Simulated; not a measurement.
# TiAl₂: what Al Kα photoemission sees of the valence band

TiAl₂ (space group Cmmm, No. 65), a = 3.959 Å, b = 12.094 Å and c = 4.032 Å. An LDA calculation by the program (a plane-wave cutoff of 420 eV and 10 × 10 × 8 k-points); the density of states was taken on 12 × 12 × 12 k-points. Each shell's density of states is weighted with its atomic cross section and its angular factor (linearly polarised light, analyser at 0°) and broadened (Gaussian of 0.35 eV, Lorentzian of 0.05 eV growing by 0.08 eV per eV of depth).

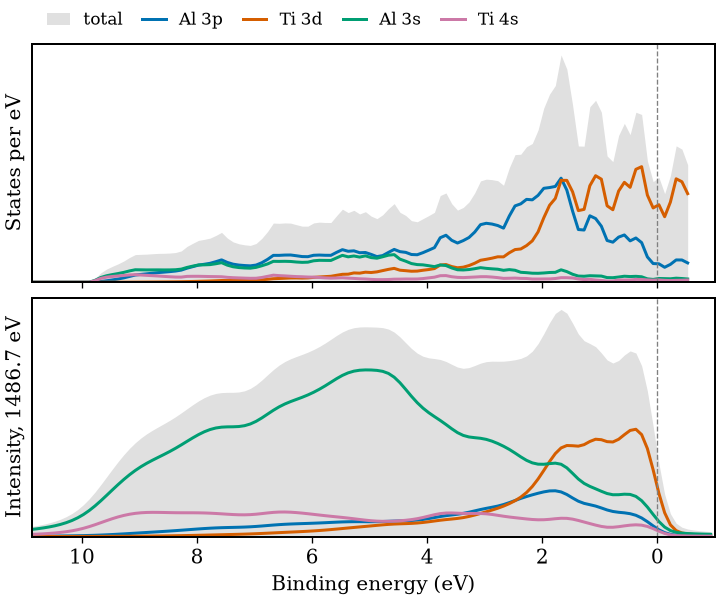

Of the filled states in the plot 17 % are Al 3s, but they give 59 % of the intensity that these states yield at 1486.7 eV, since their cross section per electron is the larger one. In the plot the spectrum peaks at 0.5 eV (Ti 3d, 57 %), 1.7 eV (a mix, Ti 3d first with 39 %) and 5.1 eV (Al 3s, 80 %).

The levels are Kohn–Sham ones, so measured peaks can lie elsewhere, and satellites and background are missing.

The run (SCF, states at listed k-points, bands and DOS, LDA, TiAl2, 6 atoms, k-mesh 10×10×8, cutoff 420 eV, dense mesh 12×12×12) took 17 s on 4 threads of Arm Neoverse V2, shared host.
